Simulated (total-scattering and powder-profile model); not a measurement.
# When intensities mislead: texture in KCNS

KCNS (space group Pbcm, No. 57), with a = 6.660 Å, b = 6.635 Å and c = 7.580 Å. The lines were simulated for Cu Kα₁ and Kα₂ radiation, once for crystallites that point in all directions alike and once for a sample with a preferred orientation. Lines that stand closer than their width are drawn as one, and each pattern is scaled to its own strongest.

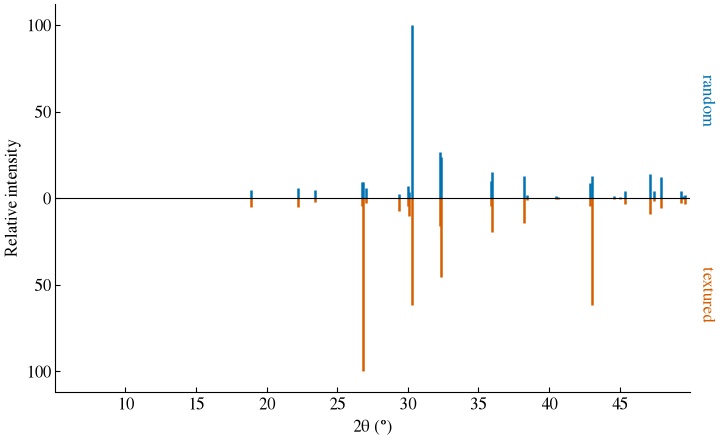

(020) at 26.9° changes most, from 10 % to 100 % of the strongest peak. The texture follows the March–Dollase function with parameter 0.5, under 1: crystallites lie mostly with (010) planes parallel to the sample's surface, as plates do, and reflections of planes near to them gain. All lines stay in place. Only the intensities mislead, for instance when they are used to find atomic positions or phase fractions.
